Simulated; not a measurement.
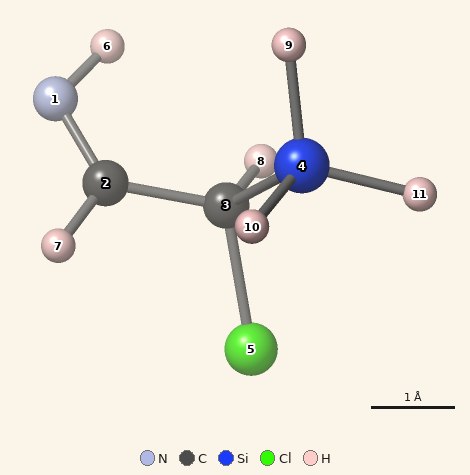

*The input geometry (ball-and-stick view, seen at a tilt; atoms are numbered from 1 in the order of the input).*

Bond lengths as drawn: C–C 1.49 Å, C–Cl 1.79 Å, C–H 1.09 Å, C–N 1.26 Å, C–Si 1.90 Å, H–N 1.02 Å and H–Si 1.48 to 1.49 Å.

# C₂H₆ClNSi: molecular dynamics (part 1 of 3)

The run: molecular dynamics of C₂H₆ClNSi. Method and program: RKS revPBE-d3bjatm/def2-SVP.

The geometry comes from this level: PBE0-D4/def2-TZVP. Figures and captions count atoms from 1; the log counts them from 0 in places.

## Input
```yaml
crystal:
  periodic: [false, false, false]
  atoms:
    - {symbol: N, position_ang: [0.344136, 0.567172, 2.179749]}
    - {symbol: C, position_ang: [0.790723, 0.050328, 1.118330]}
    - {symbol: C, position_ang: [0.000595, -0.690357, 0.087958]}
    - {symbol: Si, position_ang: [-0.491613, 0.444118, -1.357804]}
    - {symbol: Cl, position_ang: [0.960334, -2.040162, -0.596772]}
    - {symbol: H, position_ang: [-0.653564, 0.377382, 2.298099]}
    - {symbol: H, position_ang: [1.851262, 0.179483, 0.885476]}
    - {symbol: H, position_ang: [-0.894104, -1.128461, 0.535898]}
    - {symbol: H, position_ang: [-1.368480, 1.519794, -0.826745]}
    - {symbol: H, position_ang: [0.742598, 1.026555, -1.936149]}
    - {symbol: H, position_ang: [-1.216686, -0.362949, -2.367540]}
basis:
  gaussian: {orbitals: def2-SVP}
hamiltonian: {xc: {name: revPBE}, dispersion: d3bjatm}
md: {timestep: 1 fs, n_steps: 50, ensemble: nvt_langevin, temperature: 500, initial_velocities: maxwell_boltzmann, friction: 0.01, seed: 956}
```

Run on 4 threads of Arm Neoverse V2, 23 GiB of memory available, shared host.

Launch command:
```bash
dft run in.yaml --threads 4 --pin off --events-out ev --progress --plain --max-ram 10444MiB
```

## Log
```
Functional definition: revPBE
  name "revPBE"
  cite "Zhang & Yang, Phys. Rev. Lett. 80, 890 (1998) doi:10.1103/PhysRevLett.80.890"
  cite "Perdew, Burke & Ernzerhof, Phys. Rev. Lett. 77, 3865 (1996) doi:10.1103/PhysRevLett.77.3865"
  parameter kappa = 1.245
  parameter beta = 0.06672455060314922
  exchange = pbe_x(kappa = kappa, mu = beta*pi^2/3)
  correlation = pbe_c(beta = beta)
1227 factors; their error is unknown
mean field evaluation 1: about -24039.5023 eV, gradient 5.5e1 eV
mean field evaluation 2: about -24010.1123 eV, gradient 1.1e2 eV
mean field evaluation 4: about -24046.3368 eV, gradient 1.9e1 eV
mean field evaluation 8: about -24047.1106 eV, gradient 2.9e-1 eV
mean field evaluation 16: about -24047.0272 eV, gradient 9.0e-4 eV
mean field -24047.02718811 eV, -883.7119495028 hartree, gradient 4.5e-5 eV, S^2 0.000000; 0 other end points of the search recorded, 0 dependent functions left out
the calculation of the forces begins
reference -24047.02723142 eV, -883.7119510942 hartree; 28, 28 occupied and 80, 80 virtual orbitals, 1227 factors
md step     0: t =     0.00 fs  T =   454.5 K  F+E_penalty+E_count = -24047.72817011 eV  E_kin = 0.646300 eV  (29 SCF iters)
these checks for a lower state are left out or cut short: starts, cluster_reference, orbital_swaps, neighbouring_geometries, increment
1227 factors; their error is unknown
mean field -24047.00650530 eV, -883.7111894233 hartree, gradient 2.2e-5 eV, S^2 0.000000; 0 other end points of the search recorded, 0 dependent functions left out
the calculation of the forces begins
reference -24047.00654868 eV, -883.7111910176 hartree; 28, 28 occupied and 80, 80 virtual orbitals, 1227 factors
md step     1: t =     1.00 fs  T =   449.1 K  F+E_penalty+E_count = -24047.70636227 eV  E_kin = 0.638508 eV  (31 SCF iters, 3 dispersion substeps)
[... from here on the SCF iterations and repeated set-up lines of each step are left out, up to the last step ...]
md step     2: t =     2.00 fs  T =   431.2 K  F+E_penalty+E_count = -24047.64919878 eV  E_kin = 0.613138 eV  (31 SCF iters, 3 dispersion substeps)
md step     3: t =     3.00 fs  T =   401.9 K  F+E_penalty+E_count = -24047.59923570 eV  E_kin = 0.571431 eV  (31 SCF iters, 3 dispersion substeps)
md step     4: t =     4.00 fs  T =   369.7 K  F+E_penalty+E_count = -24047.56287422 eV  E_kin = 0.525621 eV  (31 SCF iters, 3 dispersion substeps)
md step     5: t =     5.00 fs  T =   326.2 K  F+E_penalty+E_count = -24047.51830166 eV  E_kin = 0.463757 eV  (31 SCF iters, 3 dispersion substeps)
md step     6: t =     6.00 fs  T =   283.4 K  F+E_penalty+E_count = -24047.47190168 eV  E_kin = 0.402919 eV  (32 SCF iters, 3 dispersion substeps)
md step     7: t =     7.00 fs  T =   274.8 K  F+E_penalty+E_count = -24047.44273992 eV  E_kin = 0.390660 eV  (32 SCF iters, 3 dispersion substeps)
md step     8: t =     8.00 fs  T =   291.3 K  F+E_penalty+E_count = -24047.42674312 eV  E_kin = 0.414131 eV  (32 SCF iters, 3 dispersion substeps)
md step     9: t =     9.00 fs  T =   301.9 K  F+E_penalty+E_count = -24047.40996193 eV  E_kin = 0.429301 eV  (31 SCF iters, 3 dispersion substeps)
md step    10: t =    10.00 fs  T =   283.4 K  F+E_penalty+E_count = -24047.37852141 eV  E_kin = 0.402909 eV  (31 SCF iters, 3 dispersion substeps)
md step    11: t =    11.00 fs  T =   254.5 K  F+E_penalty+E_count = -24047.34983850 eV  E_kin = 0.361889 eV  (31 SCF iters, 3 dispersion substeps)
md step    12: t =    12.00 fs  T =   256.4 K  F+E_penalty+E_count = -24047.34862934 eV  E_kin = 0.364559 eV  (32 SCF iters, 3 dispersion substeps)
md step    13: t =    13.00 fs  T =   296.4 K  F+E_penalty+E_count = -24047.39810147 eV  E_kin = 0.421481 eV  (32 SCF iters, 3 dispersion substeps)
md step    14: t =    14.00 fs  T =   361.4 K  F+E_penalty+E_count = -24047.47795591 eV  E_kin = 0.513874 eV  (31 SCF iters, 3 dispersion substeps)
md step    15: t =    15.00 fs  T =   407.6 K  F+E_penalty+E_count = -24047.52447127 eV  E_kin = 0.579525 eV  (31 SCF iters, 3 dispersion substeps)
md step    16: t =    16.00 fs  T =   389.4 K  F+E_penalty+E_count = -24047.50577544 eV  E_kin = 0.553696 eV  (31 SCF iters, 3 dispersion substeps)
md step    17: t =    17.00 fs  T =   358.1 K  F+E_penalty+E_count = -24047.45004459 eV  E_kin = 0.509128 eV  (31 SCF iters, 3 dispersion substeps)
md step    18: t =    18.00 fs  T =   357.1 K  F+E_penalty+E_count = -24047.40112629 eV  E_kin = 0.507729 eV  (31 SCF iters, 3 dispersion substeps)
md step    19: t =    19.00 fs  T =   392.3 K  F+E_penalty+E_count = -24047.40059959 eV  E_kin = 0.557752 eV  (32 SCF iters, 3 dispersion substeps)
md step    20: t =    20.00 fs  T =   425.2 K  F+E_penalty+E_count = -24047.44846374 eV  E_kin = 0.604602 eV  (31 SCF iters, 3 dispersion substeps)
md step    21: t =    21.00 fs  T =   472.4 K  F+E_penalty+E_count = -24047.49660874 eV  E_kin = 0.671678 eV  (31 SCF iters, 3 dispersion substeps)
md step    22: t =    22.00 fs  T =   456.7 K  F+E_penalty+E_count = -24047.50021290 eV  E_kin = 0.649310 eV  (31 SCF iters, 3 dispersion substeps)
md step    23: t =    23.00 fs  T =   423.6 K  F+E_penalty+E_count = -24047.45710231 eV  E_kin = 0.602270 eV  (31 SCF iters, 3 dispersion substeps)
md step    24: t =    24.00 fs  T =   398.4 K  F+E_penalty+E_count = -24047.38733365 eV  E_kin = 0.566539 eV  (31 SCF iters, 3 dispersion substeps)
md step    25: t =    25.00 fs  T =   310.7 K  F+E_penalty+E_count = -24047.31481688 eV  E_kin = 0.441728 eV  (31 SCF iters, 3 dispersion substeps)
md step    26: t =    26.00 fs  T =   294.0 K  F+E_penalty+E_count = -24047.27074545 eV  E_kin = 0.418024 eV  (31 SCF iters, 3 dispersion substeps)
md step    27: t =    27.00 fs  T =   322.4 K  F+E_penalty+E_count = -24047.27668552 eV  E_kin = 0.458437 eV  (31 SCF iters, 3 dispersion substeps)
md step    28: t =    28.00 fs  T =   336.8 K  F+E_penalty+E_count = -24047.31833040 eV  E_kin = 0.478877 eV  (31 SCF iters, 3 dispersion substeps)
md step    29: t =    29.00 fs  T =   351.3 K  F+E_penalty+E_count = -24047.34760065 eV  E_kin = 0.499443 eV  (31 SCF iters, 3 dispersion substeps)
md step    30: t =    30.00 fs  T =   337.6 K  F+E_penalty+E_count = -24047.33454375 eV  E_kin = 0.480022 eV  (31 SCF iters, 3 dispersion substeps)
md step    31: t =    31.00 fs  T =   344.5 K  F+E_penalty+E_count = -24047.29697200 eV  E_kin = 0.489873 eV  (31 SCF iters, 3 dispersion substeps)
md step    32: t =    32.00 fs  T =   326.7 K  F+E_penalty+E_count = -24047.25425871 eV  E_kin = 0.464573 eV  (31 SCF iters, 3 dispersion substeps)
md step    33: t =    33.00 fs  T =   308.6 K  F+E_penalty+E_count = -24047.21737714 eV  E_kin = 0.438752 eV  (32 SCF iters, 3 dispersion substeps)
md step    34: t =    34.00 fs  T =   321.2 K  F+E_penalty+E_count = -24047.18637936 eV  E_kin = 0.456721 eV  (32 SCF iters, 3 dispersion substeps)
md step    35: t =    35.00 fs  T =   327.9 K  F+E_penalty+E_count = -24047.19747841 eV  E_kin = 0.466293 eV  (32 SCF iters, 3 dispersion substeps)
md step    36: t =    36.00 fs  T =   389.3 K  F+E_penalty+E_count = -24047.26739122 eV  E_kin = 0.553584 eV  (32 SCF iters, 3 dispersion substeps)
md step    37: t =    37.00 fs  T =   400.3 K  F+E_penalty+E_count = -24047.32927482 eV  E_kin = 0.569146 eV  (32 SCF iters, 3 dispersion substeps)
md step    38: t =    38.00 fs  T =   402.0 K  F+E_penalty+E_count = -24047.31911283 eV  E_kin = 0.571603 eV  (30 SCF iters, 3 dispersion substeps)
md step    39: t =    39.00 fs  T =   344.2 K  F+E_penalty+E_count = -24047.23016650 eV  E_kin = 0.489389 eV  (32 SCF iters, 3 dispersion substeps)
md step    40: t =    40.00 fs  T =   273.5 K  F+E_penalty+E_count = -24047.11456087 eV  E_kin = 0.388849 eV  (32 SCF iters, 3 dispersion substeps)
md step    41: t =    41.00 fs  T =   238.2 K  F+E_penalty+E_count = -24047.05793445 eV  E_kin = 0.338727 eV  (32 SCF iters, 3 dispersion substeps)
md step    42: t =    42.00 fs  T =   293.2 K  F+E_penalty+E_count = -24047.11821863 eV  E_kin = 0.416960 eV  (32 SCF iters, 3 dispersion substeps)
md step    43: t =    43.00 fs  T =   383.4 K  F+E_penalty+E_count = -24047.25758831 eV  E_kin = 0.545183 eV  (32 SCF iters, 3 dispersion substeps)
md step    44: t =    44.00 fs  T =   465.7 K  F+E_penalty+E_count = -24047.36111118 eV  E_kin = 0.662188 eV  (32 SCF iters, 3 dispersion substeps)
md step    45: t =    45.00 fs  T =   445.1 K  F+E_penalty+E_count = -24047.36224915 eV  E_kin = 0.632844 eV  (32 SCF iters, 3 dispersion substeps)
md step    46: t =    46.00 fs  T =   453.8 K  F+E_penalty+E_count = -24047.34183047 eV  E_kin = 0.645257 eV  (32 SCF iters, 3 dispersion substeps)
md step    47: t =    47.00 fs  T =   444.4 K  F+E_penalty+E_count = -24047.33641559 eV  E_kin = 0.631827 eV  (31 SCF iters, 3 dispersion substeps)
md step    48: t =    48.00 fs  T =   433.8 K  F+E_penalty+E_count = -24047.29353716 eV  E_kin = 0.616809 eV  (31 SCF iters, 3 dispersion substeps)
md step    49: t =    49.00 fs  T =   400.5 K  F+E_penalty+E_count = -24047.20459577 eV  E_kin = 0.569391 eV  (31 SCF iters, 3 dispersion substeps)
these checks for a lower state are left out or cut short: starts, cluster_reference, orbital_swaps, neighbouring_geometries, increment
1227 factors; their error is unknown
mean field -24046.44516136 eV, -883.6905604141 hartree, gradient 2.2e-5 eV, S^2 0.000000; 0 other end points of the search recorded, 0 dependent functions left out
the calculation of the forces begins
reference -24046.44520607 eV, -883.6905620572 hartree; 28, 28 occupied and 80, 80 virtual orbitals, 1227 factors
1227 factors; their error is unknown
mean field evaluation 416: about -23981.7257 eV, gradient 1.3e2 eV
mean field -24046.44516136 eV, -883.6905604141 hartree, gradient 2.7e-5 eV, S^2 0.000000; 1 other end points of the search recorded, 0 dependent functions left out
the calculation of the forces begins
reference -24046.44520607 eV, -883.6905620572 hartree; 28, 28 occupied and 80, 80 virtual orbitals, 1227 factors
md step    50: t =    50.00 fs  T =   346.2 K  F+E_penalty+E_count = -24047.11806858 eV  E_kin = 0.492187 eV  (31 SCF iters, 3 dispersion substeps)
```

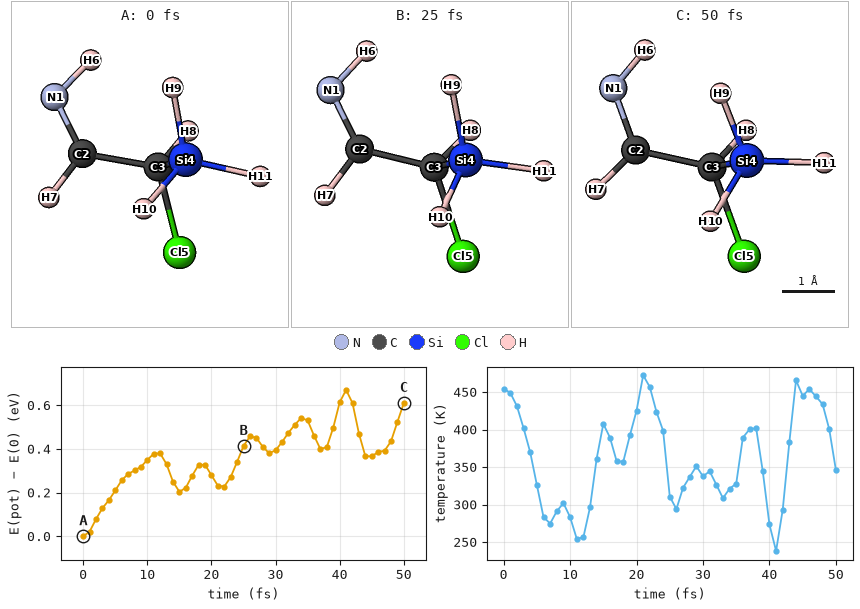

*Frames of the molecular dynamics (ball-and-stick, seen at a tilt) above the curves, on which the letters mark them.*

The trajectory kept here has 51 frames over 50 fs. The temperature starts at 455 K, ranges from 238 to 472 K and averages 358 K over the second half. The potential energy ends 0.610 eV above its first value. After an unweighted best fit of the last frame on the first, the root-mean-square displacement is 0.29 Å, and H7 has moved furthest (0.56 Å).

```
Total energy: -24047.11811329 eV, -883.7152909414 hartree
Atom 0 at     0.276924     0.875804     2.167854 Å, force     0.951654     1.166178    -0.568618 eV/Å
Atom 1 at     0.825794     0.228692     1.198674 Å, force    -0.233588    -1.209240     1.459613 eV/Å
Atom 2 at     0.031188    -0.617037     0.208075 Å, force    -1.271241    -0.495443    -0.924587 eV/Å
Atom 3 at    -0.665411     0.360243    -1.377651 Å, force     2.044630    -0.386280    -0.121170 eV/Å
Atom 4 at     0.881777    -2.071552    -0.648585 Å, force     0.046611     0.611074     0.668980 eV/Å
Atom 5 at    -0.703245     1.114725     2.019363 Å, force    -0.944097    -0.549945    -0.023426 eV/Å
Atom 6 at     1.923284     0.111287     1.367753 Å, force    -0.073389    -0.370038    -0.813987 eV/Å
Atom 7 at    -0.882314    -1.114216     0.748347 Å, force     1.383554     0.805969    -0.690792 eV/Å
Atom 8 at    -1.283729     1.511822    -0.750751 Å, force    -0.596124     0.995358     0.166492 eV/Å
Atom 9 at     0.599250     0.824327    -2.291555 Å, force    -1.360201    -0.521560     0.896096 eV/Å
Atom 10 at    -1.665627    -0.472798    -2.114440 Å, force     0.052191    -0.046074    -0.048599 eV/Å
Dipole moment:    -0.347760     0.060706    -0.174066 e Å
```

## Trajectory as extended XYZ (Å, eV, eV/Å), 41 of the 51 frames kept, from step=0 to step=50
```
11
Properties=species:S:1:pos:R:3:forces:R:3 step=0 time_fs=0.0 energy=-24047.72817 temperature=454.5
N     0.3441    0.5672    2.1797    0.1845   0.7777   1.2200
C     0.7907    0.0503    1.1183    0.0198  -0.3435  -0.5412
C     0.0006   -0.6904    0.0880    0.0786   0.1091  -0.1008
Si   -0.4916    0.4441   -1.3578   -0.0537   0.0725  -0.0901
Cl    0.9603   -2.0402   -0.5968    0.3805  -0.5819  -0.3169
H    -0.6536    0.3774    2.2981   -0.6270  -0.1284   0.0418
H     1.8513    0.1795    0.8855    0.6342   0.0634  -0.1917
H    -0.8941   -1.1285    0.5359   -0.5077  -0.1892   0.2400
H    -1.3685    1.5198   -0.8267   -0.2049   0.2572   0.1032
H     0.7426    1.0266   -1.9361    0.2659   0.1325  -0.1293
H    -1.2167   -0.3629   -2.3675   -0.1703  -0.1694  -0.2350
11
Properties=species:S:1:pos:R:3:forces:R:3 step=1 time_fs=1.0 energy=-24047.70636 temperature=449.1
N     0.3465    0.5745    2.1791   -0.3790   0.7791   1.3217
C     0.7930    0.0540    1.1213    0.1382  -0.4221  -0.7650
C    -0.0128   -0.6879    0.0955    1.0761   0.2966  -0.4428
Si   -0.4922    0.4418   -1.3598    0.3591  -0.0321  -0.3698
Cl    0.9631   -2.0438   -0.5988    0.2750  -0.4126  -0.2445
H    -0.6691    0.3983    2.2739   -0.1358  -0.0560   0.0620
H     1.8579    0.1797    0.8875    0.4947   0.0073  -0.1592
H    -0.8609   -1.1480    0.5613   -1.1754  -0.4258   0.4809
H    -1.3434    1.5095   -0.8240   -0.4432   0.5316   0.2247
H     0.7541    1.0637   -1.9524   -0.1635  -0.1902   0.0786
H    -1.2498   -0.3703   -2.3525   -0.0463  -0.0756  -0.1866
11
Properties=species:S:1:pos:R:3:forces:R:3 step=2 time_fs=2.0 energy=-24047.64920 temperature=431.2
N     0.3485    0.5826    2.1783   -0.9055   0.7622   1.3313
C     0.7955    0.0572    1.1237    0.3664  -0.4331  -0.8926
C    -0.0256   -0.6857    0.1037    1.6663   0.3263  -0.6300
Si   -0.4928    0.4401   -1.3622    0.6281  -0.1780  -0.5931
Cl    0.9664   -2.0473   -0.6005    0.1744  -0.2600  -0.1831
H    -0.6848    0.4190    2.2493    0.3420   0.0029   0.1006
H     1.8702    0.1810    0.8935    0.2083  -0.0734  -0.1229
H    -0.8377   -1.1710    0.5916   -1.4369  -0.4874   0.5446
H    -1.3211    1.5023   -0.8195   -0.6359   0.7618   0.3205
H     0.7648    1.0964   -1.9683   -0.4977  -0.4659   0.2439
H    -1.2816   -0.3822   -2.3370    0.0905   0.0447  -0.1192
11
Properties=species:S:1:pos:R:3:forces:R:3 step=4 time_fs=4.0 energy=-24047.56287 temperature=369.7
N     0.3483    0.6014    2.1792   -1.0779   0.6341   0.8211
C     0.8015    0.0647    1.1252    0.7537  -0.2432  -0.5740
C    -0.0457   -0.6811    0.1215    1.3841  -0.4223  -0.2309
Si   -0.4947    0.4354   -1.3666    0.4999  -0.1450  -0.6056
Cl    0.9737   -2.0544   -0.6048   -0.0089   0.0011  -0.0714
H    -0.6987    0.4585    2.2005    0.5895   0.0099   0.2562
H     1.9020    0.1844    0.9132   -0.4560  -0.2274  -0.0880
H    -0.8289   -1.2264    0.6668   -0.5784   0.2176  -0.1550
H    -1.2979    1.5080   -0.7927   -0.6111   0.6959   0.2363
H     0.7691    1.1416   -1.9914   -0.8128  -0.7992   0.4092
H    -1.3332   -0.4113   -2.3083    0.3179   0.2784   0.0020
```

Time and hardware: the run behind this (11 atoms in its input) took 60 s of wall time on 4 threads of Arm Neoverse V2. The machine was shared, so the time is rough. The program was a development build.
